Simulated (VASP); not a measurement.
# Spin-resolved density of states of Y₂Ni₇

Y₂Ni₇, trigonal, space group R3̄m (No. 166), with a = 4.862 Å and c = 35.646 Å. Calculated in VASP with the PBEsol functional (8 × 8 × 8 k-points). Moments: Ni 0.3 and 0.1 μB, all in one direction. Other orders can lie lower. The curves are smoothed (Gaussian, σ = 0.1 eV). Projections count the spheres around the atoms.

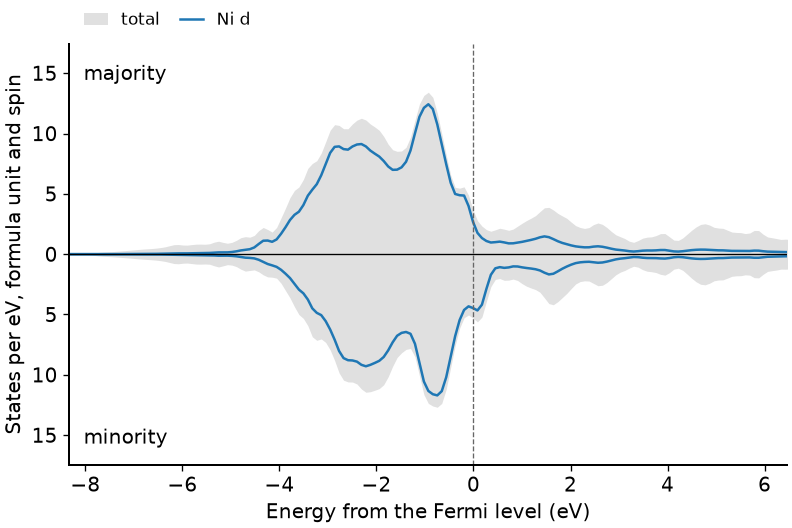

Filled majority states outnumber filled minority ones by 1.13 per formula unit: that is the net spin moment in μB. At the Fermi level the two spins have 3.6 (majority) and 5.3 (minority) states per eV and formula unit. Functionals of this kind give a moment to some metals in which none is measured.

Cost of the run (VASP, SCF and DOS, PBEsol, spin-polarised, Y2Ni7, 18 atoms, k-mesh 8×8×8, cutoff 400 eV): 29 min of wall time on 8 MPI ranks of Intel Xeon Platinum 8259CL at 2.50GHz (Skylake/Cascade Lake), shared host.
